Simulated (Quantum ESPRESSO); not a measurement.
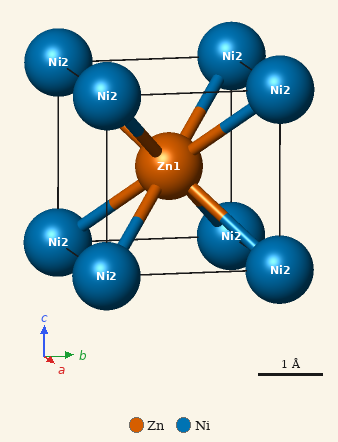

The structure (ball-and-stick view of the cell of the calculation, seen slightly off an axis; atoms are numbered from 1 in the order of the input). Near neighbours in the crystal (not all of them lie inside the picture): Zn has 8 Ni at 2.48 to 2.58 Å; Ni has 8 Zn at 2.48 to 2.58 Å.

# Run report: ZnNi, wannier calculation (part 1 of 2)

ZnNi (P-1, 2 atoms in the cell), computed with Kohn-Sham DFT of a periodic cell, LDA, GBRV 1.5 LDA, spin-polarised (Quantum ESPRESSO 7.5).

The structure derives from an entry of the Crystallography Open Database.

Input file:
```
&CONTROL
  calculation = 'scf'
  prefix = 'pwscf'
  outdir = './tmp'
  pseudo_dir = './pseudo'
  tprnfor = .true.
  tstress = .true.
  disk_io = 'low'
/
&SYSTEM
  ibrav = 0
  nat = 2
  ntyp = 2
  ecutwfc = 45
  ecutrho = 360
  nbnd = 30
  occupations = 'smearing'
  smearing = 'fd'
  degauss = 0.00367493
  nspin = 2
  starting_magnetization(1) = 0
  starting_magnetization(2) = 0.0556
/
&ELECTRONS
  conv_thr = 4d-10
  electron_maxstep = 120
  mixing_beta = 0.3
/
ATOMIC_SPECIES
Zn    65.3800 zn_lda_v1.uspp.F.UPF
Ni    58.6934 ni_lda_v1.4.uspp.F.UPF
CELL_PARAMETERS angstrom
   2.9421990000   -0.0501040000    0.0175000000
  -0.0501040000    2.8721430000   -0.0290330000
   0.0175000000   -0.0290330000    2.9122380000
ATOMIC_POSITIONS angstrom
Zn     1.4547975000    1.3965030000    1.4503525000
Ni     0.0000000000    0.0000000000    0.0000000000
K_POINTS automatic
7 7 7 0 0 0
```

File pw2wan_up.in:
```
&INPUTPP
  prefix = 'pwscf'
  outdir = './tmp'
  seedname = 'w_up'
  write_mmn = .true.
  write_amn = .true.
  spin_component = 'up'
  scdm_proj = .true.
  scdm_entanglement = 'erfc'
  scdm_mu = 19.66
  scdm_sigma = 2
/
```

File pw2wan_dn.in:
```
&INPUTPP
  prefix = 'pwscf'
  outdir = './tmp'
  seedname = 'w_dn'
  write_mmn = .true.
  write_amn = .true.
  spin_component = 'down'
  scdm_proj = .true.
  scdm_entanglement = 'erfc'
  scdm_mu = 18.66
  scdm_sigma = 2
/
```

Hardware: 1 thread of AMD EPYC (Zen 5), 64 GiB of memory available, shared host.

Command:
```bash
OMP_NUM_THREADS=1 pw.x -in pw.in > pw.out
OMP_NUM_THREADS=1 pw.x -in nscf.in > nscf.out
wannier90.x -pp w_up
OMP_NUM_THREADS=1 pw2wannier90.x -in pw2wan_up.in > pw2wan_up.out
wannier90.x w_up
wannier90.x -pp w_dn
OMP_NUM_THREADS=1 pw2wannier90.x -in pw2wan_dn.in > pw2wan_dn.out
wannier90.x w_dn
OMP_NUM_THREADS=1 pw.x -in bands.in > bands.out
```

The program's output:
```
This program is part of the open-source Quantum ESPRESSO suite
     for quantum simulation of materials; please cite
         "P. Giannozzi et al., J. Phys.:Condens. Matter 21 395502 (2009);
         "P. Giannozzi et al., J. Phys.:Condens. Matter 29 465901 (2017);
         "P. Giannozzi et al., J. Chem. Phys. 152 154105 (2020);
          URL
     in publications or presentations arising from this work. More details at

     Message from routine setup:
     using ibrav=0 with symmetry is DISCOURAGED, use correct ibrav instead

     G-vector sticks info
     --------------------
     sticks:   dense  smooth     PW     G-vecs:    dense   smooth      PW
     Sum         865     429    139                19167     6777    1229

     Using Slab Decomposition

     bravais-lattice index     =            0
     lattice parameter (alat)  =       5.5609  a.u.
     unit-cell volume          =     166.0023 (a.u.)^3
     number of atoms/cell      =            2
     number of atomic types    =            2
     number of electrons       =        38.00
     number of Kohn-Sham states=           30
     kinetic-energy cutoff     =      45.0000  Ry
     charge density cutoff     =     360.0000  Ry
     scf convergence threshold =      4.0E-10
     mixing beta               =       0.3000
     number of iterations used =            8  plain     mixing
     Exchange-correlation=  SLA  PZ   NOGX NOGC
                           (   1   1   0   0   0   0   0)

     celldm(1)=   5.560855  celldm(2)=   0.000000  celldm(3)=   0.000000
     celldm(4)=   0.000000  celldm(5)=   0.000000  celldm(6)=   0.000000

     crystal axes: (cart. coord. in units of alat)
               a(1) = (   0.999837  -0.017027   0.005947 )
               a(2) = (  -0.017027   0.976030  -0.009866 )
               a(3) = (   0.005947  -0.009866   0.989656 )

     reciprocal axes: (cart. coord. in units 2 pi/alat)
               b(1) = (  1.000494  0.017394 -0.005839 )
               b(2) = (  0.017394  1.024964  0.010114 )
               b(3) = ( -0.005839  0.010114  1.010588 )

     PseudoPot. # 1 for Zn read from file:
     zn_lda_v1.uspp.F.UPF
     Pseudo is Ultrasoft, Zval = 20.0
     Generated by new atomic code, or converted to UPF format
     Using radial grid of  943 points,  6 beta functions with:
                l(1) =   0
                l(2) =   0
                l(3) =   1
                l(4) =   1
                l(5) =   2
                l(6) =   2
     Q(r) pseudized with  8 coefficients,  rinner =    1.100   1.100   1.100
                                                       1.100   1.100

     PseudoPot. # 2 for Ni read from file:
     ni_lda_v1.4.uspp.F.UPF
     Pseudo is Ultrasoft + core correction, Zval = 18.0
     Generated by new atomic code, or converted to UPF format
     Using radial grid of  865 points,  6 beta functions with:
                l(1) =   0
                l(2) =   0
                l(3) =   1
                l(4) =   1
                l(5) =   2
                l(6) =   2
     Q(r) pseudized with 10 coefficients,  rinner =    0.980   0.980   0.980
                                                       0.980   0.980

     atomic species   valence    mass     pseudopotential
     Zn               20.00    65.38000     Zn( 1.00)
     Ni               18.00    58.69340     Ni( 1.00)

     Starting magnetic structure
     atomic species   magnetization
     Zn              0.000
     Ni              0.056

      2 Sym. Ops., with inversion, found

   Cartesian axes

     site n.     atom                  positions (alat units)
         1        Zn     tau(   1) = (   0.4943788   0.4745688   0.4928683  )
         2        Ni     tau(   2) = (   0.0000000   0.0000000   0.0000000  )

     number of k points=   172  Fermi-Dirac smearing, width (Ry)=  0.0037

     Number of k-points >= 100: set verbosity='high' to print them.

     Dense  grid:    19167 G-vectors     FFT dimensions: (  36,  36,  36)

     Smooth grid:     6777 G-vectors     FFT dimensions: (  24,  24,  24)

     Check: negative core charge=   -0.000004
     Generating pointlists ...
     new r_m :   0.3482 (alat units)  1.9363 (a.u.) for type    1
     new r_m :   0.3482 (alat units)  1.9363 (a.u.) for type    2

     Initial potential from superposition of free atoms

     starting charge      35.9999, renormalised to      38.0000
     Starting wfcs are   26 randomized atomic wfcs +    4 random wfcs

     Self-consistent Calculation

     iteration #  1     ecut=    45.00 Ry     beta= 0.30
     Davidson diagonalization with overlap
     ethr =  1.00E-02,  avg # of iterations =  5.8

     total energy              =    -793.33445217 Ry
     estimated scf accuracy    <      34.68136519 Ry

     total magnetization       =     0.36 Bohr mag/cell
     absolute magnetization    =     0.43 Bohr mag/cell

     iteration #  2     ecut=    45.00 Ry     beta= 0.30
     Davidson diagonalization with overlap
     ethr =  1.00E-02,  avg # of iterations =  2.6

     total energy              =    -803.54816128 Ry
     estimated scf accuracy    <       7.98094152 Ry

     total magnetization       =     0.38 Bohr mag/cell
     absolute magnetization    =     0.59 Bohr mag/cell

     iteration #  3     ecut=    45.00 Ry     beta= 0.30
     Davidson diagonalization with overlap
     ethr =  1.00E-02,  avg # of iterations =  2.0

     total energy              =    -804.27731742 Ry
     estimated scf accuracy    <       2.79451680 Ry

     total magnetization       =     0.06 Bohr mag/cell
     absolute magnetization    =     0.12 Bohr mag/cell

     iteration #  4     ecut=    45.00 Ry     beta= 0.30
     Davidson diagonalization with overlap
     ethr =  7.35E-03,  avg # of iterations =  1.1

     total energy              =    -804.37314586 Ry
     estimated scf accuracy    <       0.54744388 Ry

     total magnetization       =     0.24 Bohr mag/cell
     absolute magnetization    =     0.38 Bohr mag/cell

     iteration #  5     ecut=    45.00 Ry     beta= 0.30
     Davidson diagonalization with overlap
     ethr =  1.44E-03,  avg # of iterations =  2.0

     total energy              =    -804.46715634 Ry
     estimated scf accuracy    <       0.01434459 Ry

     total magnetization       =     0.23 Bohr mag/cell
     absolute magnetization    =     0.30 Bohr mag/cell

     iteration #  6     ecut=    45.00 Ry     beta= 0.30
     Davidson diagonalization with overlap
     ethr =  3.77E-05,  avg # of iterations =  2.8

     total energy              =    -804.46842869 Ry
     estimated scf accuracy    <       0.01133474 Ry

     total magnetization       =     0.20 Bohr mag/cell
     absolute magnetization    =     0.26 Bohr mag/cell

     iteration #  7     ecut=    45.00 Ry     beta= 0.30
     Davidson diagonalization with overlap
     ethr =  2.98E-05,  avg # of iterations =  2.0

     total energy              =    -804.47080747 Ry
     estimated scf accuracy    <       0.00075697 Ry

     total magnetization       =     0.12 Bohr mag/cell
     absolute magnetization    =     0.15 Bohr mag/cell

     iteration #  8     ecut=    45.00 Ry     beta= 0.30
     Davidson diagonalization with overlap
     ethr =  1.99E-06,  avg # of iterations =  2.7

     total energy              =    -804.47094267 Ry
     estimated scf accuracy    <       0.00071635 Ry

     total magnetization       =     0.13 Bohr mag/cell
     absolute magnetization    =     0.17 Bohr mag/cell

     iteration #  9     ecut=    45.00 Ry     beta= 0.30
     Davidson diagonalization with overlap
     ethr =  1.89E-06,  avg # of iterations =  2.0

     total energy              =    -804.47174766 Ry
     estimated scf accuracy    <       0.00197739 Ry

     total magnetization       =     0.03 Bohr mag/cell
     absolute magnetization    =     0.03 Bohr mag/cell

     iteration # 10     ecut=    45.00 Ry     beta= 0.30
     Davidson diagonalization with overlap
     ethr =  1.89E-06,  avg # of iterations =  1.0

     total energy              =    -804.47130282 Ry
     estimated scf accuracy    <       0.00189241 Ry

     total magnetization       =     0.03 Bohr mag/cell
     absolute magnetization    =     0.03 Bohr mag/cell

     iteration # 11     ecut=    45.00 Ry     beta= 0.30
     Davidson diagonalization with overlap
     ethr =  1.89E-06,  avg # of iterations =  2.0

     total energy              =    -804.47126617 Ry
     estimated scf accuracy    <       0.00042652 Ry

     total magnetization       =     0.02 Bohr mag/cell
     absolute magnetization    =     0.02 Bohr mag/cell

     iteration # 12     ecut=    45.00 Ry     beta= 0.30
     Davidson diagonalization with overlap
     ethr =  1.12E-06,  avg # of iterations =  1.1

     total energy              =    -804.47135215 Ry
     estimated scf accuracy    <       0.00000728 Ry

     total magnetization       =    -0.01 Bohr mag/cell
     absolute magnetization    =     0.01 Bohr mag/cell

     iteration # 13     ecut=    45.00 Ry     beta= 0.30
     Davidson diagonalization with overlap
     ethr =  1.92E-08,  avg # of iterations =  2.0

     total energy              =    -804.47135391 Ry
     estimated scf accuracy    <       0.00000960 Ry

     total magnetization       =    -0.00 Bohr mag/cell
     absolute magnetization    =     0.00 Bohr mag/cell

     iteration # 14     ecut=    45.00 Ry     beta= 0.30
     Davidson diagonalization with overlap
     ethr =  1.92E-08,  avg # of iterations =  2.0

     total energy              =    -804.47135543 Ry
     estimated scf accuracy    <       0.00000003 Ry

     total magnetization       =     0.00 Bohr mag/cell
     absolute magnetization    =     0.00 Bohr mag/cell

     iteration # 15     ecut=    45.00 Ry     beta= 0.30
     Davidson diagonalization with overlap
     ethr =  7.33E-11,  avg # of iterations =  1.6

     total energy              =    -804.47135545 Ry
     estimated scf accuracy    <       0.00000001 Ry

     total magnetization       =     0.00 Bohr mag/cell
     absolute magnetization    =     0.00 Bohr mag/cell

     iteration # 16     ecut=    45.00 Ry     beta= 0.30
     Davidson diagonalization with overlap
     ethr =  3.08E-11,  avg # of iterations =  2.0

     total energy              =    -804.47135546 Ry
     estimated scf accuracy    <          2.5E-09 Ry

     total magnetization       =     0.00 Bohr mag/cell
     absolute magnetization    =     0.00 Bohr mag/cell

     iteration # 17     ecut=    45.00 Ry     beta= 0.30
     Davidson diagonalization with overlap
     ethr =  6.70E-12,  avg # of iterations =  1.5

     Magnetic moment per site  (integrated on atomic sphere of radius R)
     atom   1 (R=0.348)  charge= 18.4763  magn= -0.0000
     atom   2 (R=0.348)  charge= 16.6696  magn=  0.0000

     End of self-consistent calculation

     Number of k-points >= 100: set verbosity='high' to print the bands.

     the Fermi energy is    15.6628 ev

!    total energy              =    -804.47135546 Ry
     estimated scf accuracy    <          2.1E-10 Ry
     smearing contrib. (-TS)   =      -0.00074335 Ry
     internal energy E=F+TS    =    -804.47061210 Ry

     The total energy is F=E-TS. E is the sum of the following terms:
     one-electron contribution =    -537.38856592 Ry
     hartree contribution      =     288.29998639 Ry
     xc contribution           =     -76.63668438 Ry
     ewald contribution        =    -478.74534819 Ry

     total magnetization       =     0.00 Bohr mag/cell
     absolute magnetization    =     0.00 Bohr mag/cell

     convergence has been achieved in  17 iterations

     Forces acting on atoms (cartesian axes, Ry/au):

     atom    1 type  1   force =     0.00000000    0.00000000    0.00000000
     atom    2 type  2   force =     0.00000000    0.00000000    0.00000000

     Total force =     0.000000     Total SCF correction =     0.000000

     Computing stress (Cartesian axis) and pressure

          total   stress  (Ry/bohr**3)                   (kbar)     P=     -158.80
  -0.00102268   0.00021865  -0.00006372         -150.44       32.16       -9.37
   0.00021865  -0.00113822   0.00011889           32.16     -167.44       17.49
  -0.00006372   0.00011889  -0.00107770           -9.37       17.49     -158.53

=------------------------------------------------------------------------------=
   JOB DONE.
=------------------------------------------------------------------------------=
```

File nscf.out:
```
This program is part of the open-source Quantum ESPRESSO suite
     for quantum simulation of materials; please cite
         "P. Giannozzi et al., J. Phys.:Condens. Matter 21 395502 (2009);
         "P. Giannozzi et al., J. Phys.:Condens. Matter 29 465901 (2017);
         "P. Giannozzi et al., J. Chem. Phys. 152 154105 (2020);
          URL
     in publications or presentations arising from this work. More details at

     Atomic positions and unit cell read from directory:
     ./tmp/pwscf.save/

     G-vector sticks info
     --------------------
     sticks:   dense  smooth     PW     G-vecs:    dense   smooth      PW
     Sum         865     429    167                19167     6777    1617

     Using Slab Decomposition

     bravais-lattice index     =            0
     lattice parameter (alat)  =       5.5609  a.u.
     unit-cell volume          =     166.0023 (a.u.)^3
     number of atoms/cell      =            2
     number of atomic types    =            2
     number of electrons       =        38.00
     number of Kohn-Sham states=           30
     kinetic-energy cutoff     =      45.0000  Ry
     charge density cutoff     =     360.0000  Ry
     Exchange-correlation=  SLA  PZ   NOGX NOGC
                           (   1   1   0   0   0   0   0)

     celldm(1)=   5.560855  celldm(2)=   0.000000  celldm(3)=   0.000000
     celldm(4)=   0.000000  celldm(5)=   0.000000  celldm(6)=   0.000000
```

Run time: the Quantum ESPRESSO run behind this (2 atoms in its input) took 2.1 min of wall time on one thread of AMD EPYC 9R45 (Zen 5). The machine was shared, so the time is rough.
